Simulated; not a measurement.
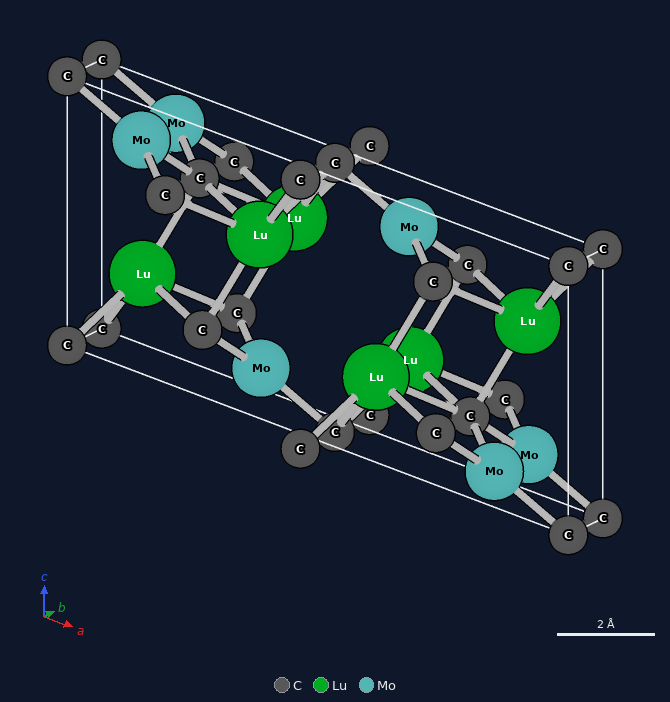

*The structure as given in the input (ball-and-stick view of the cell 2 times as large as that of the calculation, set on its symmetry axes, seen slightly off an axis; bonded neighbours outside the cell are drawn too). An atom can appear more than once, as a periodic image.*

Near neighbours in the periodic cell (some may lie outside the picture): C has 3 Lu at 2.35 to 2.53 Å and 3 Mo at 2.11 to 2.12 Å; C has 4 Lu at 2.47 Å and 2 Mo at 2.03 Å; Lu has 5 C at 2.35 to 2.53 Å; Mo has 4 C at 2.03 to 2.12 Å and 2 Mo at 2.83 Å.

## Geometry relaxation, with input and output: Lu₂Mo₂C₃ (part 1 of 3)

- system: Lu₂Mo₂C₃ (C2/m, 7 atoms in the cell)
- method: DFT PBEsol, scalar-relativistic, plane waves, PAW, no spin polarisation

The structure derives from a Materials Project entry.

The input
```yaml
crystal:
  lattice:
    - [5.61932597, -1.66983822, 0.0]
    - [5.61932597, 1.66983822, 0.0]
    - [-1.84389441, 0.0, 5.28461417]
  atoms:
    - { symbol: C, position: [0.27007572, 0.27007572, 0.24816161] }
    - { symbol: C, position: [0.72992428, 0.72992428, 0.75183839] }
    - { symbol: C, position: [0.0, 0.0, 0.0] }
    - { symbol: Lu, position: [0.61596416, 0.61596416, 0.31730211] }
    - { symbol: Lu, position: [0.38403584, 0.38403584, 0.68269789] }
    - { symbol: Mo, position: [0.85221964, 0.85221964, 0.13279436] }
    - { symbol: Mo, position: [0.14778036, 0.14778036, 0.86720564] }
basis:
  ecutwfc: 420
kpoints:
  mp_grid: { grid: [10, 10, 6] }
hamiltonian:
  xc: pbesol
scf:
  occupations: { method: gaussian, width: 0.05 }
output:
  forces: true
  stress: true
  eigenvalues: true
relax:
  adjacent_minimum: "off"
  f_tol: 0.005
  max_steps: 80
  cell: { stress_tol: 0.05 }
```

Machine: 8 threads of Arm Neoverse V1, 24 GiB of memory available, shared host.

Run as:
```bash
dft run input.yaml --threads 8 --pin off --max-ram 14336MiB --backend cpu --events-out ev --progress --plain --runs-dir out
```

The program's output
```
Engine: dft, aarch64-unknown-linux-gnu
Pseudopotentials: kind: paw
Pseudopotential: C, paw, valence charge 4, recommended cutoff 420 eV (normal), C.paw
Pseudopotential: Lu, paw, valence charge 25, recommended cutoff 420 eV (normal), Lu.paw
Pseudopotential: Mo, paw, valence charge 14, recommended cutoff 420 eV (normal), Mo.paw
Functional definition: PBEsol
  exchange = pbesol_x
  correlation = pbesol_c
Crystal: 7 atoms, lattice volume = 99.175 Å³
Basis set: ecut = 420 eV, 1953 PW (Γ), exchange–correlation on 80×80×80 points (8 copies of the dense FFT grid, shifted against one another)
Bands: 54, of which v1, the nominal top of the filled ones, is band 45 counted from 1 (44 counted from 0)
Symmetry: 4 space group operations
Space group: C2/m (ITA 12), of the structure as read, at distance tolerance 4.6e-5 Å
k-points: 172 of 600
Non-local potential: C, projectors of the file, l = 0: 2, l = 1: 2, l = 2: 1
Non-local potential: Lu, projectors of the file, l = 0: 3, l = 1: 2, l = 2: 2, l = 3: 3
Non-local potential: Mo, projectors of the file, l = 0: 3, l = 1: 2, l = 2: 2, l = 3: 1
PAW form: soft (Blöchl's): semilocal exchange-correlation on the pseudo side does not see the compensation charge
PAW frozen core: C, regenerated for the run's functional, and the local potential with it (the file was generated under x = pbe(κ = 0.804, μ = 0.2195149727645171), c = pbe(β = 0.06672455060314922))
PAW frozen core: Lu, regenerated for the run's functional, and the local potential with it (the file was generated under x = pbe(κ = 0.804, μ = 0.2195149727645171), c = pbe(β = 0.06672455060314922))
PAW frozen core: Mo, regenerated for the run's functional, and the local potential with it (the file was generated under x = pbe(κ = 0.804, μ = 0.2195149727645171), c = pbe(β = 0.06672455060314922))
PAW one-centre angular grid: C, 110 points (default); XC on 64 Gauss nodes
PAW one-centre angular grid: Lu, 590 points (default); XC on 64 Gauss nodes
PAW one-centre angular grid: Mo, 590 points (default); XC on 64 Gauss nodes
Initial density: superposition of atomic densities (neutral atoms: chi_scale 0, normalization atom), corrected by the library's trained network
Initial wavefunctions: pseudopotential atomic-orbital guess
Functional: x = pbesol(κ = 0.804, μ = 0.12345679012345678), c = pbesol(β = 0.046)
SCF iter   1: F=—  HF=-39760.826793 eV  |F-HF|=—  |Δ(HF+E_count)|=         —  Δρ=9.05e-3  dr2=1.12e-1  ethr=1.77e-3  ⟨swp⟩=7.0  Hψ=40300  notcnv=0  defer=80
preconditioner: auto → Kerker (q_TF=auto, 2.685 Å⁻¹)  [metal: Δε(μ)=0.009 eV  Ē_g=10.714 eV  σ=0.050 eV  W_gap=0.11  n_scr=36 (ndim 8)  ℏωp=31.2 eV  f_vac=0.000  D(μ)=2.11/eV (n_scr^D=8)]
SCF iter   2: F=—  HF=-39760.802404 eV  |F-HF|=—  |Δ(HF+E_count)|=   2.44e-2  Δρ=4.92e-3  dr2=3.47e-2  ethr=1.25e-4  ⟨swp⟩=2.8  Hψ=20308  notcnv=0  defer=393
SCF iter   3: F=—  HF=-39760.797908 eV  |F-HF|=—  |Δ(HF+E_count)|=   4.50e-3  Δρ=1.51e-3  dr2=1.76e-3  ethr=3.85e-5  ⟨swp⟩=3.0  Hψ=15916  notcnv=0  defer=393
SCF iter   4: F=—  HF=-39760.796099 eV  |F-HF|=—  |Δ(HF+E_count)|=   1.81e-3  Δρ=7.94e-4  dr2=5.82e-4  ethr=1.96e-6  ⟨swp⟩=3.0  Hψ=20451  notcnv=0  defer=393
SCF iter   5: F=—  HF=-39760.795926 eV  |F-HF|=—  |Δ(HF+E_count)|=   1.73e-4  Δρ=2.53e-4  dr2=1.15e-4  ethr=6.47e-7  ⟨swp⟩=2.3  Hψ=19111  notcnv=0  defer=420
SCF iter   6: F=—  HF=-39760.795900 eV  |F-HF|=—  |Δ(HF+E_count)|=   2.59e-5  Δρ=1.03e-4  dr2=9.72e-6  ethr=1.27e-7  ⟨swp⟩=2.0  Hψ=14054  notcnv=0  defer=420
SCF iter   7: F=—  HF=-39760.795899 eV  |F-HF|=—  |Δ(HF+E_count)|=   1.27e-6  Δρ=1.79e-5  dr2=2.68e-7  ethr=1.08e-8  ⟨swp⟩=2.0  Hψ=15779  notcnv=0  defer=420
SCF iter   8: F=-39760.795899 eV  HF=-39760.795899 eV  |F-HF|=3.98e-8  |Δ(HF+E_count)|=   6.80e-9  Δρ=8.78e-6  dr2=5.10e-8  ethr=1.11e-10  ⟨swp⟩=14.6  Hψ=61017  notcnv=0
SCF 1 converged in 8 iterations: F = -39760.795899 eV  dr2 = 5.10e-8
  greatest PAW one-centre occupation: 0.999 electrons in one spin orbital (limit 2), on the Mo atom at site 6 (counted from 0), in its partial waves of l = 0
relax step   1: F+E_penalty+E_count = -39760.79589868 eV  Δ(F+E_penalty+E_count) = +0.000e0 eV  max|allowed force component| = 1.871e-1 eV/Å  Δτ_max = 0.0000 Å  P = -6.168 GPa  Ω = 99.175 Å³  (8 SCF iters, dr2 threshold 1.00e-7 eV, accepted)
Crystal: 7 atoms, lattice volume = 92.886 Å³
Basis set: ecut = 420 eV, 1837 PW (Γ), exchange–correlation on 80×80×80 points (8 copies of the dense FFT grid, shifted against one another)
Initial density: handed on by an earlier stage of this run
Initial wavefunctions: those handed on with the density
iter 1 solved again at ethr=7.91e-4 eV; its pass at ethr=3.10e-3 eV (dr2=7.12e-1 eV) is discarded
SCF iter   1: F=—  HF=-39760.944473 eV  |F-HF|=—  |Δ(HF+E_count)|=         —  Δρ=1.83e-2  dr2=7.14e-1  ethr=7.91e-4  ⟨swp⟩=2.2  Hψ=61917  notcnv=0
preconditioner: auto → Kerker (q_TF=auto, 2.714 Å⁻¹)  [metal: Δε(μ)=0.028 eV  Ē_g=10.858 eV  σ=0.050 eV  W_gap=0.28  n_scr=36 (ndim 8)  ℏωp=32.2 eV  f_vac=0.000  D(μ)=1.61/eV (n_scr^D=6)]
SCF iter   2: F=—  HF=-39760.855500 eV  |F-HF|=—  |Δ(HF+E_count)|=   8.90e-2  Δρ=1.08e-2  dr2=2.74e-1  ethr=7.91e-4  ⟨swp⟩=2.3  Hψ=11015  notcnv=0  defer=1
SCF iter   3: F=—  HF=-39760.826939 eV  |F-HF|=—  |Δ(HF+E_count)|=   2.86e-2  Δρ=4.35e-3  dr2=2.14e-2  ethr=3.04e-4  ⟨swp⟩=4.2  Hψ=18760  notcnv=0  defer=1
SCF iter   4: F=—  HF=-39760.822310 eV  |F-HF|=—  |Δ(HF+E_count)|=   4.63e-3  Δρ=1.75e-3  dr2=2.71e-3  ethr=2.38e-5  ⟨swp⟩=3.2  Hψ=19843  notcnv=0  defer=129
SCF iter   5: F=—  HF=-39760.822217 eV  |F-HF|=—  |Δ(HF+E_count)|=   9.36e-5  Δρ=1.79e-3  dr2=5.38e-3  ethr=3.01e-6  ⟨swp⟩=3.1  Hψ=22013  notcnv=0  defer=130
SCF iter   6: F=—  HF=-39760.821430 eV  |F-HF|=—  |Δ(HF+E_count)|=   7.87e-4  Δρ=8.72e-4  dr2=1.27e-3  ethr=3.01e-6  ⟨swp⟩=2.1  Hψ=14248  notcnv=0  defer=130
SCF iter   7: F=—  HF=-39760.821242 eV  |F-HF|=—  |Δ(HF+E_count)|=   1.88e-4  Δρ=2.51e-4  dr2=1.17e-4  ethr=1.41e-6  ⟨swp⟩=2.1  Hψ=14276  notcnv=0  defer=130
SCF iter   8: F=—  HF=-39760.821219 eV  |F-HF|=—  |Δ(HF+E_count)|=   2.23e-5  Δρ=3.52e-5  dr2=1.68e-6  ethr=1.31e-7  ⟨swp⟩=2.0  Hψ=16294  notcnv=0  defer=130
SCF iter   9: F=-39760.821219 eV  HF=-39760.821219 eV  |F-HF|=2.49e-8  |Δ(HF+E_count)|=   1.25e-7  Δρ=8.41e-6  dr2=5.41e-8  ethr=7.78e-10  ⟨swp⟩=13.4  Hψ=68248  notcnv=0
SCF 2 converged in 9 iterations: F = -39760.821219 eV  dr2 = 5.41e-8
relax step   2: F+E_penalty+E_count = -39760.82121921 eV  Δ(F+E_penalty+E_count) = -2.532e-2 eV  max|allowed force component| = 2.345e-1 eV/Å  Δτ_max = 0.0491 Å  P = +5.071 GPa  Ω = 92.886 Å³  energy of the carried Pulay correction = +7.435e-3 eV  (9 SCF iters, dr2 threshold 7.00e-7 eV, accepted)
Crystal: 7 atoms, lattice volume = 95.765 Å³
Basis set: ecut = 420 eV, 1893 PW (Γ), exchange–correlation on 80×80×80 points (8 copies of the dense FFT grid, shifted against one another)
iter 1 solved again at ethr=2.19e-4 eV; its pass at ethr=3.10e-3 eV (dr2=1.97e-1 eV) is discarded
SCF iter   1: F=—  HF=-39760.904620 eV  |F-HF|=—  |Δ(HF+E_count)|=         —  Δρ=9.35e-3  dr2=1.98e-1  ethr=2.19e-4  ⟨swp⟩=2.8  Hψ=55428  notcnv=0
preconditioner: auto → Kerker (q_TF=auto, 2.700 Å⁻¹)  [metal: Δε(μ)=0.010 eV  Ē_g=10.683 eV  σ=0.050 eV  W_gap=0.11  n_scr=36 (ndim 8)  ℏωp=31.7 eV  f_vac=0.000  D(μ)=1.90/eV (n_scr^D=6)]
SCF iter   2: F=—  HF=-39760.881296 eV  |F-HF|=—  |Δ(HF+E_count)|=   2.33e-2  Δρ=5.22e-3  dr2=7.19e-2  ethr=2.19e-4  ⟨swp⟩=2.7  Hψ=13456  notcnv=0
SCF iter   3: F=—  HF=-39760.872746 eV  |F-HF|=—  |Δ(HF+E_count)|=   8.55e-3  Δρ=1.74e-3  dr2=2.20e-3  ethr=7.98e-5  ⟨swp⟩=3.8  Hψ=18396  notcnv=0
SCF iter   4: F=—  HF=-39760.870735 eV  |F-HF|=—  |Δ(HF+E_count)|=   2.01e-3  Δρ=1.21e-3  dr2=1.14e-3  ethr=2.44e-6  ⟨swp⟩=3.0  Hψ=22780  notcnv=0
SCF iter   5: F=—  HF=-39760.870434 eV  |F-HF|=—  |Δ(HF+E_count)|=   3.01e-4  Δρ=5.21e-4  dr2=5.16e-4  ethr=1.27e-6  ⟨swp⟩=2.7  Hψ=21040  notcnv=0
SCF iter   6: F=—  HF=-39760.870367 eV  |F-HF|=—  |Δ(HF+E_count)|=   6.68e-5  Δρ=2.63e-4  dr2=1.03e-4  ethr=5.73e-7  ⟨swp⟩=2.8  Hψ=15622  notcnv=0
SCF iter   7: F=—  HF=-39760.870352 eV  |F-HF|=—  |Δ(HF+E_count)|=   1.48e-5  Δρ=4.89e-5  dr2=2.69e-6  ethr=1.14e-7  ⟨swp⟩=2.0  Hψ=15810  notcnv=0
SCF iter   8: F=-39760.870351 eV  HF=-39760.870351 eV  |F-HF|=4.24e-7  |Δ(HF+E_count)|=   8.92e-7  Δρ=1.74e-5  dr2=4.76e-7  ethr=7.78e-10  ⟨swp⟩=13.0  Hψ=70573  notcnv=0
SCF 3 converged in 8 iterations: F = -39760.870351 eV  dr2 = 4.76e-7
relax step   3: F+E_penalty+E_count = -39760.87035085 eV  Δ(F+E_penalty+E_count) = -4.913e-2 eV  max|allowed force component| = 7.516e-2 eV/Å  Δτ_max = 0.0335 Å  P = -0.167 GPa  Ω = 95.765 Å³  energy of the carried Pulay correction = +3.972e-3 eV  (8 SCF iters, dr2 threshold 7.00e-7 eV, accepted)
Crystal: 7 atoms, lattice volume = 95.663 Å³
iter 1 solved again at ethr=2.19e-6 eV; its pass at ethr=3.10e-3 eV (dr2=1.97e-3 eV) is discarded
SCF iter   1: F=—  HF=-39760.871709 eV  |F-HF|=—  |Δ(HF+E_count)|=         —  Δρ=9.08e-4  dr2=1.87e-3  ethr=2.19e-6  ⟨swp⟩=3.0  Hψ=43334  notcnv=0
preconditioner: auto → Kerker (q_TF=auto, 2.701 Å⁻¹)  [metal: Δε(μ)=0.038 eV  Ē_g=10.721 eV  σ=0.050 eV  W_gap=0.40  n_scr=36 (ndim 8)  ℏωp=31.8 eV  f_vac=0.000  D(μ)=1.83/eV (n_scr^D=6)]
SCF iter   2: F=—  HF=-39760.871445 eV  |F-HF|=—  |Δ(HF+E_count)|=   2.65e-4  Δρ=5.63e-4  dr2=9.28e-4  ethr=2.08e-6  ⟨swp⟩=1.0  Hψ=9288  notcnv=0
SCF iter   3: F=—  HF=-39760.871311 eV  |F-HF|=—  |Δ(HF+E_count)|=   1.33e-4  Δρ=3.85e-4  dr2=9.64e-5  ethr=1.03e-6  ⟨swp⟩=2.0  Hψ=15334  notcnv=0
SCF iter   4: F=—  HF=-39760.871311 eV  |F-HF|=—  |Δ(HF+E_count)|=   4.65e-7  Δρ=2.40e-4  dr2=9.22e-5  ethr=1.07e-7  ⟨swp⟩=3.2  Hψ=23727  notcnv=0
SCF iter   5: F=—  HF=-39760.871300 eV  |F-HF|=—  |Δ(HF+E_count)|=   1.12e-5  Δρ=2.11e-4  dr2=6.38e-5  ethr=1.02e-7  ⟨swp⟩=2.0  Hψ=11845  notcnv=0
SCF iter   6: F=—  HF=-39760.871289 eV  |F-HF|=—  |Δ(HF+E_count)|=   1.07e-5  Δρ=8.95e-5  dr2=1.18e-5  ethr=7.09e-8  ⟨swp⟩=2.1  Hψ=14933  notcnv=0
SCF iter   7: F=—  HF=-39760.871286 eV  |F-HF|=—  |Δ(HF+E_count)|=   2.59e-6  Δρ=1.78e-5  dr2=3.11e-7  ethr=3.92e-10  ⟨swp⟩=8.8  Hψ=72980  notcnv=0
SCF iter   8: F=-39760.871286 eV  HF=-39760.871286 eV  |F-HF|=2.60e-8  |Δ(HF+E_count)|=   2.25e-7  Δρ=4.76e-6  dr2=1.66e-8  ethr=3.45e-10  ⟨swp⟩=6.3  Hψ=45549  notcnv=0
SCF 4 converged in 8 iterations: F = -39760.871286 eV  dr2 = 1.66e-8
relax step   4: F+E_penalty+E_count = -39760.87128606 eV  Δ(F+E_penalty+E_count) = -9.352e-4 eV  max|allowed force component| = 5.551e-2 eV/Å  Δτ_max = 0.0068 Å  P = -0.096 GPa  Ω = 95.663 Å³  energy of the carried Pulay correction = +4.093e-3 eV  (8 SCF iters, dr2 threshold 3.53e-7 eV, accepted)
Crystal: 7 atoms, lattice volume = 95.648 Å³
Basis set: ecut = 420 eV, 1887 PW (Γ), exchange–correlation on 80×80×80 points (8 copies of the dense FFT grid, shifted against one another)
iter 1 solved again at ethr=1.86e-7 eV; its pass at ethr=3.10e-3 eV (dr2=1.67e-4 eV) is discarded
SCF iter   1: F=—  HF=-39760.871583 eV  |F-HF|=—  |Δ(HF+E_count)|=         —  Δρ=5.24e-4  dr2=1.82e-4  ethr=1.86e-7  ⟨swp⟩=3.0  Hψ=53322  notcnv=0
preconditioner: auto → Kerker (q_TF=auto, 2.701 Å⁻¹)  [metal: Δε(μ)=0.023 eV  Ē_g=10.724 eV  σ=0.050 eV  W_gap=0.24  n_scr=36 (ndim 8)  ℏωp=31.8 eV  f_vac=0.000  D(μ)=1.83/eV (n_scr^D=6)]
SCF iter   2: F=—  HF=-39760.871539 eV  |F-HF|=—  |Δ(HF+E_count)|=   4.40e-5  Δρ=3.02e-4  dr2=6.53e-5  ethr=1.86e-7  ⟨swp⟩=1.8  Hψ=10117  notcnv=0
SCF iter   3: F=—  HF=-39760.871518 eV  |F-HF|=—  |Δ(HF+E_count)|=   2.08e-5  Δρ=4.65e-5  dr2=1.42e-6  ethr=7.26e-8  ⟨swp⟩=2.0  Hψ=15113  notcnv=0
SCF iter   4: F=—  HF=-39760.871518 eV  |F-HF|=—  |Δ(HF+E_count)|=   2.25e-7  Δρ=1.93e-5  dr2=3.95e-7  ethr=1.58e-9  ⟨swp⟩=3.3  Hψ=23031  notcnv=0
iter 5 did not close the SCF: its close was put off for the readings that it lacked (scf_convergence_deferred on its scf_iter line)
SCF iter   5: F=-39760.871518 eV  HF=-39760.871518 eV  |F-HF|=1.45e-7  |Δ(HF+E_count)|=   1.07e-7  Δρ=9.35e-6  dr2=1.08e-7  ethr=4.38e-10  ⟨swp⟩=3.3  Hψ=22837  notcnv=0
SCF iter   6: F=-39760.871518 eV  HF=-39760.871518 eV  |F-HF|=2.70e-8  |Δ(HF+E_count)|=   3.76e-8  Δρ=4.74e-6  dr2=3.60e-8  ethr=1.20e-10  ⟨swp⟩=5.7  Hψ=59768  notcnv=0
SCF 5 converged in 6 iterations: F = -39760.871518 eV  dr2 = 3.60e-8
relax step   5: F+E_penalty+E_count = -39760.87151781 eV  Δ(F+E_penalty+E_count) = -2.318e-4 eV  max|allowed force component| = 2.872e-2 eV/Å  Δτ_max = 0.0047 Å  P = +0.015 GPa  Ω = 95.648 Å³  energy of the carried Pulay correction = +4.110e-3 eV  (6 SCF iters, dr2 threshold 1.93e-7 eV, accepted)
Crystal: 7 atoms, lattice volume = 95.642 Å³
iter 1 solved again at ethr=3.70e-8 eV; its pass at ethr=3.10e-3 eV (dr2=3.33e-5 eV) is discarded
SCF iter   1: F=—  HF=-39760.871627 eV  |F-HF|=—  |Δ(HF+E_count)|=         —  Δρ=1.99e-4  dr2=3.23e-5  ethr=3.70e-8  ⟨swp⟩=3.0  Hψ=51640  notcnv=0
preconditioner: auto → Kerker (q_TF=auto, 2.701 Å⁻¹)  [metal: Δε(μ)=0.013 eV  Ē_g=10.724 eV  σ=0.050 eV  W_gap=0.14  n_scr=36 (ndim 8)  ℏωp=31.8 eV  f_vac=0.000  D(μ)=1.84/eV (n_scr^D=6)]
SCF iter   2: F=—  HF=-39760.871620 eV  |F-HF|=—  |Δ(HF+E_count)|=   6.98e-6  Δρ=1.16e-4  dr2=1.17e-5  ethr=3.59e-8  ⟨swp⟩=1.2  Hψ=9336  notcnv=0
SCF iter   3: F=—  HF=-39760.871618 eV  |F-HF|=—  |Δ(HF+E_count)|=   2.72e-6  Δρ=2.00e-5  dr2=2.44e-7  ethr=1.30e-8  ⟨swp⟩=2.0  Hψ=16341  notcnv=0
SCF iter   4: F=—  HF=-39760.871618 eV  |F-HF|=—  |Δ(HF+E_count)|=   3.79e-8  Δρ=1.01e-5  dr2=8.48e-8  ethr=2.71e-10  ⟨swp⟩=3.0  Hψ=23852  notcnv=0
iter 5 did not close the SCF: its close was put off for the readings that it lacked (scf_convergence_deferred on its scf_iter line)
SCF iter   5: F=-39760.871618 eV  HF=-39760.871618 eV  |F-HF|=4.54e-8  |Δ(HF+E_count)|=   4.37e-8  Δρ=4.81e-6  dr2=2.99e-8  ethr=9.42e-11  ⟨swp⟩=3.0  Hψ=19647  notcnv=0
SCF iter   6: F=-39760.871618 eV  HF=-39760.871618 eV  |F-HF|=4.21e-9  |Δ(HF+E_count)|=   1.09e-8  Δρ=2.63e-6  dr2=7.29e-9  ethr=3.33e-11  ⟨swp⟩=5.9  Hψ=56236  notcnv=0
SCF 6 converged in 6 iterations: F = -39760.871618 eV  dr2 = 7.29e-9
relax step   6: F+E_penalty+E_count = -39760.87161760 eV  Δ(F+E_penalty+E_count) = -9.979e-5 eV  max|allowed force component| = 1.956e-3 eV/Å  Δτ_max = 0.0011 Å  P = -0.009 GPa  Ω = 95.642 Å³  energy of the carried Pulay correction = +4.118e-3 eV  (6 SCF iters, dr2 threshold 1.22e-7 eV, accepted)
Initial wavefunctions: pseudopotential atomic-orbital guess (no wavefunctions were taken with the density)
iter 1 solved again at ethr=3.26e-7 eV; its pass at ethr=3.10e-3 eV (dr2=2.93e-4 eV) is discarded
SCF iter   1: F=—  HF=-39760.868061 eV  |F-HF|=—  |Δ(HF+E_count)|=         —  Δρ=1.08e-4  dr2=2.04e-6  ethr=3.26e-7  ⟨swp⟩=4.7  Hψ=79139  notcnv=0
preconditioner: auto → Kerker (q_TF=auto, 2.701 Å⁻¹)  [metal: Δε(μ)=0.013 eV  Ē_g=10.723 eV  σ=0.050 eV  W_gap=0.14  n_scr=36 (ndim 8)  ℏωp=31.8 eV  f_vac=0.000  D(μ)=1.84/eV (n_scr^D=6)]
SCF iter   2: F=—  HF=-39760.868060 eV  |F-HF|=—  |Δ(HF+E_count)|=   1.67e-6  Δρ=6.03e-5  dr2=7.28e-7  ethr=2.27e-9  ⟨swp⟩=3.6  Hψ=24444  notcnv=0
SCF iter   3: F=—  HF=-39760.868060 eV  |F-HF|=—  |Δ(HF+E_count)|=   3.30e-7  Δρ=2.82e-5  dr2=1.05e-7  ethr=8.09e-10  ⟨swp⟩=2.4  Hψ=17757  notcnv=0
SCF iter   4: F=—  HF=-39760.868060 eV  |F-HF|=—  |Δ(HF+E_count)|=   8.96e-8  Δρ=3.61e-6  dr2=6.84e-9  ethr=1.17e-10  ⟨swp⟩=2.2  Hψ=17553  notcnv=0
SCF iter   5: F=—  HF=-39760.868060 eV  |F-HF|=—  |Δ(HF+E_count)|=   3.20e-9  Δρ=7.86e-7  dr2=2.83e-10  ethr=7.60e-12  ⟨swp⟩=2.8  Hψ=19633  notcnv=0
SCF iter   6: F=—  HF=-39760.868060 eV  |F-HF|=—  |Δ(HF+E_count)|=  1.60e-10  Δρ=2.46e-7  dr2=8.16e-11  ethr=1.00e-12  ⟨swp⟩=8.0  Hψ=55643  notcnv=0
SCF iter   7: F=-39760.868060 eV  HF=-39760.868060 eV  |F-HF|=2.18e-11  |Δ(HF+E_count)|=  4.37e-11  Δρ=7.35e-8  dr2=8.05e-12  ethr=1.00e-12  ⟨swp⟩=6.1  Hψ=44944  notcnv=0
SCF 7 converged in 7 iterations: F = -39760.868060 eV  dr2 = 8.05e-12
relax step   7: F+E_penalty+E_count = -39760.86806021 eV  Δ(F+E_penalty+E_count) = +3.557e-3 eV  max|allowed force component| = 1.723e-3 eV/Å  Δτ_max = 0.0000 Å  P = -0.055 GPa  Ω = 95.642 Å³  stress off target by 6.33e-2 GPa  SCF on the basis re-selected at this cell (its energy is not comparable with the rows above)  (7 SCF iters)
basis re-selected at this cell: Δ(F+E_penalty+E_count) = +3.557e-3 eV, ΔP = -0.045 GPa vs the last step (what re-selecting the basis moved, of the pressure what is left beyond the Pulay correction that the steps carried, after the strain that the cell walked since its last selection, with what the two solves' SCF thresholds leave and, on support functions, any second-order correction that the steps lacked; it is no measure of the basis error at this ecutwfc). This SCF's stress stands 6.33e-2 GPa from its target on what of the cell is left free (relax.cell.stress_tol is 5.00e-2 GPa) and its largest allowed force component is 1.72e-3 eV/Å (relax.f_tol is 5.00e-3 eV/Å): not within both, so this SCF does not close the relaxation
Crystal: 7 atoms, lattice volume = 95.614 Å³
iter 1 solved again at ethr=1.69e-8 eV; its pass at ethr=3.10e-3 eV (dr2=1.52e-5 eV) is discarded
```

Run time: the PBEsol cell relaxation behind this (7 atoms in its input) took 88 s of wall time on 8 threads of Arm Neoverse V1. The machine was shared, and the program was a development build.
